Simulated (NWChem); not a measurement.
**AsH3 (arsine): M06-2X/def2-SVP**

What is the vertical ionisation energy of AsH3 (arsine) at M06-2X/def2-SVP? 

Program for the calculation: NWChem 7.3.0.

**The experiment to reproduce.**

From NIST CCCBDB, for the gas: dipole moment 0.2 D.

The results are compared with them further down.

## (1) Starting point

AsH3 has 4 atoms, charge 0, and is taken as a singlet. SMILES: `[AsH3]`. Geometry: relaxed at PBE0-D4/def2-TZVP.

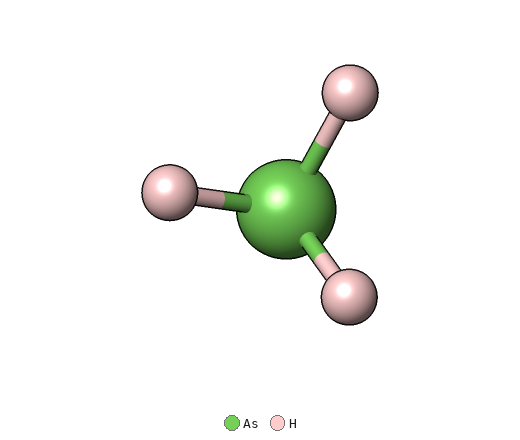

Viewed from a chosen angle; arsenic green, hydrogen pink.

## (2) A single-point energy at M06-2X/def2-SVP

Input file struct.nw:

```
start struct
memory total 2200 mb

geometry noautosym nocenter noautoz
As   -0.215800    0.487600   -0.346000
H     0.349900    0.630300    1.059400
H    -1.068000   -0.705500    0.061100
H     0.933900   -0.412500   -0.774500
end

basis spherical bse
As library def2-SVP
H library def2-SVP
end

dft
xc m06-2x
mult 1
grid fine
convergence energy 1e-08
maxiter 100
mulliken
noprint "final vectors analysis"
end

task dft energy
```

The run is started by

```sh
$ nwchem struct.nw > struct.out
```

Standard output:

```text
[...]
          Wavefunction type:  closed shell.
          No. of atoms     :     4
          No. of electrons :    36
[...]
          Charge           :     0
          Spin multiplicity:     1
[...]
          AO basis - number of functions:    47
[...]
              XC Information
              --------------
                       M06-2X Method XC Functional
                     Hartree-Fock (Exact) Exchange  0.540
                        M06-2X Exchange Functional  1.000
                      M06-2X Correlation Potential  1.000
[...]
 d= 0,ls=0.0,diis     1  -2237.3766703762 -2.27D+03  4.81D-03  8.00D-02     0.6
[...]
 d= 0,ls=0.0,diis     8  -2237.3846911464 -7.00D-10  1.18D-07  1.28D-11     3.4
         Total DFT energy =    -2237.384691146406
      One electron energy =    -3186.571685367603
           Coulomb energy =      998.251128495559
    Exchange-Corr. energy =      -84.217314757218
 Nuclear repulsion energy =       35.153180482855
[...]
      Total Density - Mulliken Population Analysis
     ---------------------------------------------
    Atom       Charge   Shell Charges
 -----------   ------   -------------------------------------------------------
    1 As  33    32.97   2.00  2.00  1.99  1.28  0.50  6.00  5.98  1.56  1.58  8.19  1.75  0.14
    2 H    1     1.01   0.71  0.29  0.01
    3 H    1     1.01   0.71  0.29  0.01
    4 H    1     1.01   0.71  0.29  0.01
[...]
```

Run time: 3.9 s. Hardware: 1 thread of Intel Xeon 6975P-C (Granite Rapids), shared host; peak memory 0.11 GiB.

## (3) The doublet cation

Input file run.xyz:

```xyz
4
AsH3 M06-2X
As    -0.215800     0.487600    -0.346000
H      0.349900     0.630300     1.059400
H     -1.068000    -0.705500     0.061100
H      0.933900    -0.412500    -0.774500
```

Input file run.nw:

```
start run
title "AsH3 M06-2X"
memory stack 880 mb heap 220 mb global 1100 mb
charge 1
geometry units angstrom noautosym nocenter noautoz
load format xyz run.xyz
end
basis spherical bse
* library def2-SVP
end
dft
xc m06-2x
mult 2
grid fine
convergence energy 1e-08
maxiter 100
mulliken
print low
end
task dft energy
```

The run is started by

```sh
$ nwchem run.nw > run.out
```

Standard output:

```text
[...]
 d= 0,ls=0.0,diis     1  -2236.5823462521 -2.27D+03  2.55D-02  2.39D+00     0.8
[...]
 d= 0,ls=0.0,diis    11  -2237.0088948909 -8.66D-09  9.00D-07  2.57D-10     6.7
[...]
         Total DFT energy =    -2237.008894890854
      One electron energy =    -3174.691874764082
           Coulomb energy =      986.464643860834
    Exchange-Corr. energy =      -83.934844470462
 Nuclear repulsion energy =       35.153180482855
[...]
      Total Density - Mulliken Population Analysis
     ---------------------------------------------
    Atom       Charge   Shell Charges
 -----------   ------   -------------------------------------------------------
    1 As  33    32.50   2.00  2.00  1.99  1.29  0.32  6.00  5.98  1.59  1.25  8.19  1.76  0.14
    2 H    1     0.83   0.66  0.15  0.02
    3 H    1     0.83   0.66  0.15  0.02
    4 H    1     0.83   0.66  0.15  0.02
[...]
      <S2> =      0.7527 (Exact =     0.7500)
[...]
```

Wall time 7.5 s (1 thread of Intel Xeon 6975P-C (Granite Rapids), shared host); peak memory 0.11 GiB.

## (4) Outcome

At M06-2X/def2-SVP:

```
                                          quantity           value
                        singlet AsH3: total energy  -2237.38469 Eh
                       singlet AsH3: dipole moment          0.54 D
                      doublet cation: total energy  -2237.00889 Eh
                              doublet cation: ⟨S²⟩           0.753
vertical ionisation energy (to the doublet cation)       10.226 eV
```

What this shows: The vertical ionisation energy comes to 10.23 eV (236 kcal/mol). At M06-2X/def2-SVP: The measured dipole moment is 0.20 D (NIST CCCBDB); the computed value is 0.34 D (169 %) too high.
